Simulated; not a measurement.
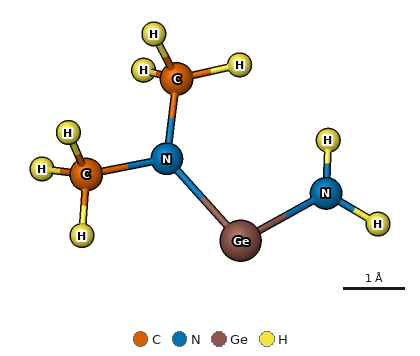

**Figure 1.** The structure as given in the input (ball-and-stick view, seen at a tilt). Sticks mark near contacts. Bond lengths as drawn: C–H 1.09 to 1.10 Å, C–N 1.44 Å, Ge–N 1.83 to 1.84 Å and H–N 1.01 Å.

C₂H₈GeN₂: molecular dynamics (part 1 of 4)

- system: C₂H₈GeN₂
- method: RKS r2SCAN/def2-SVP

The geometry comes from this level: PBE0-D4/def2-TZVP.

## Input
```yaml
crystal:
  periodic: [false, false, false]
  atoms:
    - {symbol: C, position_ang: [-0.095842, 1.061017, 0.532718]}
    - {symbol: N, position_ang: [0.401019, -0.194115, 0.042073]}
    - {symbol: C, position_ang: [1.678951, -0.550401, 0.604241]}
    - {symbol: Ge, position_ang: [-0.383028, -1.375992, -1.127827]}
    - {symbol: N, position_ang: [-1.992348, -0.544626, -1.387790]}
    - {symbol: H, position_ang: [-0.970421, 1.390869, -0.028484]}
    - {symbol: H, position_ang: [-0.371810, 1.010361, 1.595917]}
    - {symbol: H, position_ang: [0.665423, 1.846961, 0.432648]}
    - {symbol: H, position_ang: [1.629858, -0.656618, 1.697346]}
    - {symbol: H, position_ang: [2.442745, 0.208288, 0.382894]}
    - {symbol: H, position_ang: [2.022094, -1.503692, 0.192709]}
    - {symbol: H, position_ang: [-2.366564, 0.263502, -0.917294]}
    - {symbol: H, position_ang: [-2.660078, -0.955555, -2.019160]}
basis:
  gaussian: {orbitals: def2-SVP}
hamiltonian: {xc: {name: r2SCAN}}
md: {timestep: 2 fs, n_steps: 50, ensemble: nve, temperature: 700, initial_velocities: maxwell_boltzmann, seed: 404}
```

Run on 4 threads of Arm Neoverse V2, 23 GiB of memory available, shared host.

Run as:
```bash
dft run in.yaml --threads 4 --pin off --events-out ev --progress --plain --max-ram 11315MiB
```

## Output
```
Functional definition: r2SCAN
  name "r2SCAN"
  cite "Furness, Kaplan, Ning, Perdew & Sun, J. Phys. Chem. Lett. 11, 8208 (2020) doi:10.1021/acs.jpclett.0c02405"
  cite "Furness, Kaplan, Ning, Perdew & Sun, J. Phys. Chem. Lett. 11, 9248 (2020) doi:10.1021/acs.jpclett.0c03077"
  parent r2scan
  parameter k0 = 0.174
  parameter k1 = 0.065
  parameter a1 = 4.9479
  exchange = r2scan_x(k0 = k0, k1 = k1, a1 = a1)
  correlation = r2scan_c
1475 factors; their error is unknown
mean field evaluation 1: about -61674.1192 eV, gradient 8.1e1 eV
mean field evaluation 2: about -61631.4413 eV, gradient 1.5e2 eV
mean field evaluation 4: about -61688.6658 eV, gradient 1.3e1 eV
mean field evaluation 8: about -61689.0192 eV, gradient 2.3e-1 eV
mean field evaluation 16: about -61688.9319 eV, gradient 5.8e-4 eV
mean field -61688.93190439 eV, -2267.0264332266 hartree, gradient 9.5e-6 eV, S^2 0.000000; 0 other end points of the search recorded, 0 dependent functions left out
the calculation of the forces begins
reference -61688.93191511 eV, -2267.0264336203 hartree; 33, 33 occupied and 95, 95 virtual orbitals, 1475 factors
md step     0: t =     0.00 fs  T =   700.0 K  F+E_penalty+E_count = -61688.93190439 eV  E_kin = 0.995302 eV  conserved = -61687.93660240 eV  (30 SCF iters)
these checks for a lower state are left out or cut short: starts, cluster_reference, orbital_swaps, neighbouring_geometries, increment
1475 factors; their error is unknown
mean field -61688.51929794 eV, -2267.0112702191 hartree, gradient 1.4e-5 eV, S^2 0.000000; 0 other end points of the search recorded, 0 dependent functions left out
the calculation of the forces begins
reference -61688.51930865 eV, -2267.0112706129 hartree; 33, 33 occupied and 95, 95 virtual orbitals, 1475 factors
md step     1: t =     2.00 fs  T =   494.6 K  F+E_penalty+E_count = -61688.51929794 eV  E_kin = 0.703310 eV  conserved = -61687.81598790 eV  (31 SCF iters)
[... from here on the SCF iterations and repeated set-up lines of each step are left out, up to the last step ...]
md step     2: t =     4.00 fs  T =   402.2 K  F+E_penalty+E_count = -61688.40729265 eV  E_kin = 0.571909 eV  conserved = -61687.83538329 eV  (30 SCF iters)
md step     3: t =     6.00 fs  T =   350.7 K  F+E_penalty+E_count = -61688.38124355 eV  E_kin = 0.498584 eV  conserved = -61687.88265955 eV  (32 SCF iters)
md step     4: t =     8.00 fs  T =   339.4 K  F+E_penalty+E_count = -61688.31367171 eV  E_kin = 0.482575 eV  conserved = -61687.83109653 eV  (32 SCF iters)
md step     5: t =    10.00 fs  T =   498.4 K  F+E_penalty+E_count = -61688.58819477 eV  E_kin = 0.708664 eV  conserved = -61687.87953054 eV  (31 SCF iters)
md step     6: t =    12.00 fs  T =   424.1 K  F+E_penalty+E_count = -61688.41998210 eV  E_kin = 0.602986 eV  conserved = -61687.81699585 eV  (32 SCF iters)
md step     7: t =    14.00 fs  T =   425.9 K  F+E_penalty+E_count = -61688.50424981 eV  E_kin = 0.605572 eV  conserved = -61687.89867757 eV  (31 SCF iters)
md step     8: t =    16.00 fs  T =   268.2 K  F+E_penalty+E_count = -61688.14555537 eV  E_kin = 0.381376 eV  conserved = -61687.76417906 eV  (32 SCF iters)
md step     9: t =    18.00 fs  T =   281.6 K  F+E_penalty+E_count = -61688.19350049 eV  E_kin = 0.400434 eV  conserved = -61687.79306662 eV  (32 SCF iters)
md step    10: t =    20.00 fs  T =   313.4 K  F+E_penalty+E_count = -61688.23316118 eV  E_kin = 0.445610 eV  conserved = -61687.78755071 eV  (32 SCF iters)
md step    11: t =    22.00 fs  T =   457.8 K  F+E_penalty+E_count = -61688.47787521 eV  E_kin = 0.650964 eV  conserved = -61687.82691103 eV  (31 SCF iters)
md step    12: t =    24.00 fs  T =   392.5 K  F+E_penalty+E_count = -61688.31120287 eV  E_kin = 0.558044 eV  conserved = -61687.75315855 eV  (32 SCF iters)
md step    13: t =    26.00 fs  T =   368.9 K  F+E_penalty+E_count = -61688.36815959 eV  E_kin = 0.524523 eV  conserved = -61687.84363610 eV  (32 SCF iters)
md step    14: t =    28.00 fs  T =   181.1 K  F+E_penalty+E_count = -61688.01898774 eV  E_kin = 0.257566 eV  conserved = -61687.76142148 eV  (32 SCF iters)
md step    15: t =    30.00 fs  T =   248.2 K  F+E_penalty+E_count = -61688.16369204 eV  E_kin = 0.352885 eV  conserved = -61687.81080663 eV  (31 SCF iters)
md step    16: t =    32.00 fs  T =   305.5 K  F+E_penalty+E_count = -61688.26499788 eV  E_kin = 0.434445 eV  conserved = -61687.83055305 eV  (32 SCF iters)
md step    17: t =    34.00 fs  T =   351.5 K  F+E_penalty+E_count = -61688.30552931 eV  E_kin = 0.499806 eV  conserved = -61687.80572322 eV  (32 SCF iters)
md step    18: t =    36.00 fs  T =   436.6 K  F+E_penalty+E_count = -61688.47945752 eV  E_kin = 0.620745 eV  conserved = -61687.85871224 eV  (34 SCF iters)
md step    19: t =    38.00 fs  T =   267.3 K  F+E_penalty+E_count = -61688.14257429 eV  E_kin = 0.380000 eV  conserved = -61687.76257469 eV  (32 SCF iters)
md step    20: t =    40.00 fs  T =   380.6 K  F+E_penalty+E_count = -61688.39411394 eV  E_kin = 0.541197 eV  conserved = -61687.85291662 eV  (32 SCF iters)
md step    21: t =    42.00 fs  T =   353.9 K  F+E_penalty+E_count = -61688.26143068 eV  E_kin = 0.503239 eV  conserved = -61687.75819132 eV  (32 SCF iters)
md step    22: t =    44.00 fs  T =   480.6 K  F+E_penalty+E_count = -61688.51078558 eV  E_kin = 0.683327 eV  conserved = -61687.82745822 eV  (32 SCF iters)
md step    23: t =    46.00 fs  T =   495.5 K  F+E_penalty+E_count = -61688.51398505 eV  E_kin = 0.704465 eV  conserved = -61687.80951971 eV  (32 SCF iters)
md step    24: t =    48.00 fs  T =   434.1 K  F+E_penalty+E_count = -61688.40227828 eV  E_kin = 0.617214 eV  conserved = -61687.78506463 eV  (31 SCF iters)
md step    25: t =    50.00 fs  T =   418.4 K  F+E_penalty+E_count = -61688.39707402 eV  E_kin = 0.594930 eV  conserved = -61687.80214422 eV  (32 SCF iters)
md step    26: t =    52.00 fs  T =   388.1 K  F+E_penalty+E_count = -61688.35058141 eV  E_kin = 0.551831 eV  conserved = -61687.79875046 eV  (31 SCF iters)
md step    27: t =    54.00 fs  T =   386.4 K  F+E_penalty+E_count = -61688.33545495 eV  E_kin = 0.549374 eV  conserved = -61687.78608089 eV  (31 SCF iters)
md step    28: t =    56.00 fs  T =   452.8 K  F+E_penalty+E_count = -61688.46324649 eV  E_kin = 0.643863 eV  conserved = -61687.81938357 eV  (31 SCF iters)
md step    29: t =    58.00 fs  T =   469.1 K  F+E_penalty+E_count = -61688.47716020 eV  E_kin = 0.667029 eV  conserved = -61687.81013107 eV  (32 SCF iters)
md step    30: t =    60.00 fs  T =   400.2 K  F+E_penalty+E_count = -61688.36093818 eV  E_kin = 0.569034 eV  conserved = -61687.79190420 eV  (32 SCF iters)
md step    31: t =    62.00 fs  T =   418.5 K  F+E_penalty+E_count = -61688.47926860 eV  E_kin = 0.595091 eV  conserved = -61687.88417776 eV  (32 SCF iters)
md step    32: t =    64.00 fs  T =   303.7 K  F+E_penalty+E_count = -61688.23462487 eV  E_kin = 0.431759 eV  conserved = -61687.80286590 eV  (32 SCF iters)
md step    33: t =    66.00 fs  T =   423.7 K  F+E_penalty+E_count = -61688.47141421 eV  E_kin = 0.602460 eV  conserved = -61687.86895459 eV  (31 SCF iters)
md step    34: t =    68.00 fs  T =   441.4 K  F+E_penalty+E_count = -61688.49811430 eV  E_kin = 0.627569 eV  conserved = -61687.87054579 eV  (32 SCF iters)
md step    35: t =    70.00 fs  T =   388.4 K  F+E_penalty+E_count = -61688.40681633 eV  E_kin = 0.552303 eV  conserved = -61687.85451290 eV  (32 SCF iters)
md step    36: t =    72.00 fs  T =   336.3 K  F+E_penalty+E_count = -61688.31269939 eV  E_kin = 0.478211 eV  conserved = -61687.83448799 eV  (32 SCF iters)
md step    37: t =    74.00 fs  T =   213.4 K  F+E_penalty+E_count = -61688.11494908 eV  E_kin = 0.303463 eV  conserved = -61687.81148596 eV  (33 SCF iters)
md step    38: t =    76.00 fs  T =   272.3 K  F+E_penalty+E_count = -61688.25641372 eV  E_kin = 0.387237 eV  conserved = -61687.86917657 eV  (32 SCF iters)
md step    39: t =    78.00 fs  T =   245.0 K  F+E_penalty+E_count = -61688.06593515 eV  E_kin = 0.348343 eV  conserved = -61687.71759226 eV  (32 SCF iters)
md step    40: t =    80.00 fs  T =   359.6 K  F+E_penalty+E_count = -61688.31458226 eV  E_kin = 0.511345 eV  conserved = -61687.80323746 eV  (33 SCF iters)
md step    41: t =    82.00 fs  T =   265.6 K  F+E_penalty+E_count = -61688.12624383 eV  E_kin = 0.377600 eV  conserved = -61687.74864352 eV  (33 SCF iters)
md step    42: t =    84.00 fs  T =   338.6 K  F+E_penalty+E_count = -61688.28358008 eV  E_kin = 0.481444 eV  conserved = -61687.80213612 eV  (32 SCF iters)
md step    43: t =    86.00 fs  T =   219.9 K  F+E_penalty+E_count = -61688.01300840 eV  E_kin = 0.312696 eV  conserved = -61687.70031245 eV  (32 SCF iters)
md step    44: t =    88.00 fs  T =   339.1 K  F+E_penalty+E_count = -61688.35046339 eV  E_kin = 0.482094 eV  conserved = -61687.86836923 eV  (32 SCF iters)
md step    45: t =    90.00 fs  T =   322.0 K  F+E_penalty+E_count = -61688.26627732 eV  E_kin = 0.457776 eV  conserved = -61687.80850107 eV  (33 SCF iters)
md step    46: t =    92.00 fs  T =   462.1 K  F+E_penalty+E_count = -61688.49500682 eV  E_kin = 0.657051 eV  conserved = -61687.83795593 eV  (32 SCF iters)
md step    47: t =    94.00 fs  T =   422.5 K  F+E_penalty+E_count = -61688.45972339 eV  E_kin = 0.600711 eV  conserved = -61687.85901202 eV  (32 SCF iters)
md step    48: t =    96.00 fs  T =   387.6 K  F+E_penalty+E_count = -61688.42905655 eV  E_kin = 0.551110 eV  conserved = -61687.87794669 eV  (32 SCF iters)
md step    49: t =    98.00 fs  T =   338.3 K  F+E_penalty+E_count = -61688.34252901 eV  E_kin = 0.480987 eV  conserved = -61687.86154219 eV  (32 SCF iters)
these checks for a lower state are left out or cut short: starts, cluster_reference, orbital_swaps, neighbouring_geometries, increment
1475 factors; their error is unknown
mean field evaluation 416: about -61688.2248 eV, gradient 2.3e-3 eV
mean field -61688.22476068 eV, -2267.0004461746 hartree, gradient 1.1e-5 eV, S^2 0.000000; 0 other end points of the search recorded, 0 dependent functions left out
the calculation of the forces begins
reference -61688.22477133 eV, -2267.0004465658 hartree; 33, 33 occupied and 95, 95 virtual orbitals, 1475 factors
1475 factors; their error is unknown
mean field -61688.22476068 eV, -2267.0004461746 hartree, gradient 2.2e-5 eV, S^2 0.000000; 1 other end points of the search recorded, 0 dependent functions left out
the calculation of the forces begins
reference -61688.22477133 eV, -2267.0004465658 hartree; 33, 33 occupied and 95, 95 virtual orbitals, 1475 factors
md step    50: t =   100.00 fs  T =   286.0 K  F+E_penalty+E_count = -61688.22476068 eV  E_kin = 0.406649 eV  conserved = -61687.81811196 eV  (32 SCF iters)
```

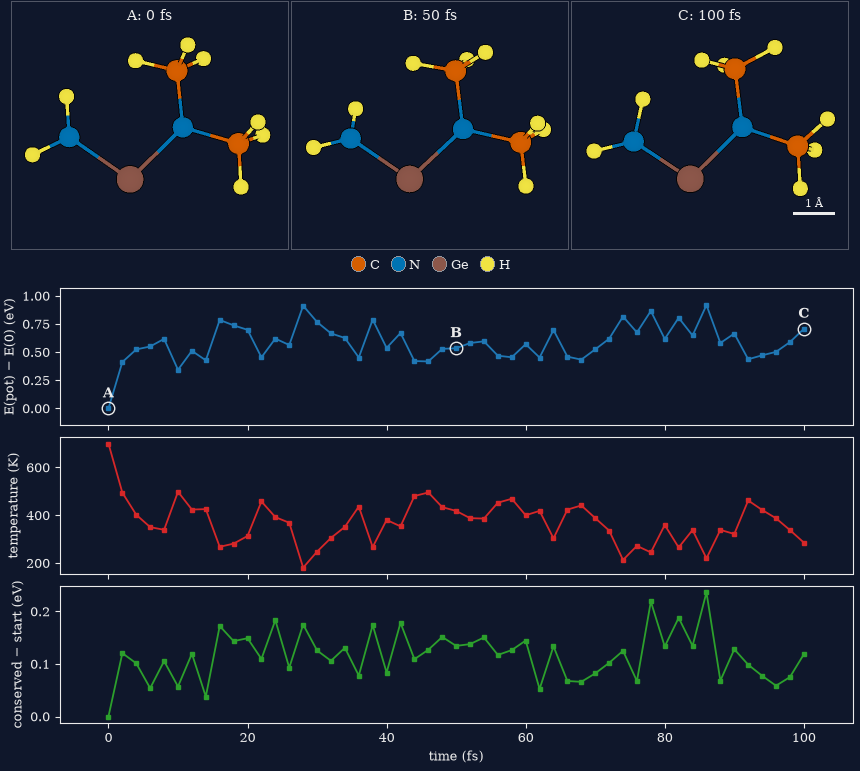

**Figure 2.** Frames of the molecular dynamics (ball-and-stick, seen at an oblique angle) above the curves, on which the letters mark them. The trajectory kept here has 51 frames over 100 fs. The temperature starts at 700 K, ranges from 181 to 700 K and averages 358 K over the second half. The potential energy ends 0.707 eV above its first value. The conserved quantity stays within 0.24 eV. After an unweighted best fit of the last frame on the first, the root-mean-square displacement is 0.59 Å, and H6 has moved furthest (1.16 Å).

```
Total energy: -61688.22477133 eV, -2267.0004465658 hartree
Atom 0 at    -0.245714     0.954521     0.700080 Å, force     3.385515    -0.208139    -1.323522 eV/Å
Atom 1 at     0.343222    -0.266778     0.121574 Å, force     0.962110     0.777583     0.789465 eV/Å
Atom 2 at     1.758217    -0.423012     0.362971 Å, force     0.759157    -0.153151     0.713937 eV/Å
Atom 3 at    -0.411586    -1.415871    -1.063293 Å, force    -0.379488    -0.791581    -0.958545 eV/Å
Atom 4 at    -1.779621    -0.335501    -1.654161 Å, force     0.123423     3.124658     1.976517 eV/Å
Atom 5 at    -1.214761     0.638381     0.887993 Å, force    -2.591574     0.188559     1.091837 eV/Å
Atom 6 at     0.393569     1.253165     1.602117 Å, force    -1.170702    -0.117650    -0.889521 eV/Å
Atom 7 at    -0.217006     1.730147    -0.108458 Å, force    -0.141732     0.251268     0.796582 eV/Å
Atom 8 at     2.033277    -0.271906     1.471762 Å, force    -0.312722    -0.346088    -1.199480 eV/Å
Atom 9 at     2.446971     0.232402    -0.225290 Å, force    -0.455495     0.387544     0.157520 eV/Å
Atom 10 at     2.089972    -1.418400     0.012279 Å, force    -0.133528    -0.188469     0.392286 eV/Å
Atom 11 at    -1.852533     0.667278    -1.171366 Å, force    -0.092881    -2.760461    -1.651680 eV/Å
Atom 12 at    -2.542128    -0.498755    -2.304983 Å, force     0.047918    -0.164072     0.104605 eV/Å
Dipole moment:    -0.126090     0.390295     0.099655 e Å
```

## Trajectory as extended XYZ (Å, eV, eV/Å), 51 frames, from step=0 to step=50
```
13
Properties=species:S:1:pos:R:3:forces:R:3 step=0 time_fs=0.0 energy=-61688.93190 temperature=700.0
C    -0.0958    1.0610    0.5327    0.0324  -0.1364  -0.0574
N     0.4010   -0.1941    0.0421   -0.0367  -0.0028  -0.0346
C     1.6790   -0.5504    0.6042   -0.1136   0.0077  -0.0712
Ge   -0.3830   -1.3760   -1.1278   -0.0714  -0.2062  -0.1752
N    -1.9923   -0.5446   -1.3878    0.4306  -0.1353   0.0894
H    -0.9704    1.3909   -0.0285   -0.2662   0.1060  -0.1728
H    -0.3718    1.0104    1.5959   -0.0826   0.0153   0.3202
H     0.6654    1.8470    0.4326    0.2061   0.2410  -0.0119
H     1.6299   -0.6566    1.6973    0.0117  -0.0271   0.3219
H     2.4427    0.2083    0.3829    0.2379   0.2119  -0.0438
H     2.0221   -1.5037    0.1927    0.1062  -0.2592  -0.1018
H    -2.3666    0.2635   -0.9173   -0.1895   0.3336   0.1853
H    -2.6601   -0.9556   -2.0192   -0.2649  -0.1485  -0.2480
13
Properties=species:S:1:pos:R:3:forces:R:3 step=1 time_fs=2.0 energy=-61688.51930 temperature=494.6
C    -0.1085    1.0635    0.5401   -0.4491  -0.3727  -2.4808
N     0.4070   -0.1951    0.0552   -0.1499  -0.5733  -0.6094
C     1.6926   -0.5556    0.6080    0.7098   1.2089  -1.3004
Ge   -0.3854   -1.3758   -1.1272    0.1212  -0.2735  -0.0629
N    -1.9906   -0.5485   -1.3912   -2.8239   0.5165  -1.1965
H    -1.0233    1.3510   -0.1094    1.3128  -0.0719   1.2716
H    -0.3333    0.9715    1.5766   -0.6596   0.2535   1.4514
H     0.6963    1.7955    0.4096   -0.0542   0.6527   0.0426
H     1.6042   -0.6278    1.6797    0.3072  -0.3409   1.0212
H     2.4735    0.2456    0.3733   -0.6408  -0.4756   0.3521
H     2.1211   -1.4640    0.1464   -0.4016  -0.1432   0.2608
H    -2.3244    0.3741   -0.9898    0.4142  -1.4537  -0.5982
H    -2.7707   -0.9572   -2.0628    2.3140   1.0732   1.8485
```

The run behind this (13 atoms in its input) took 2.7 min on 4 threads of Arm Neoverse V2. The machine was shared, so the time is rough. The program was a development build.
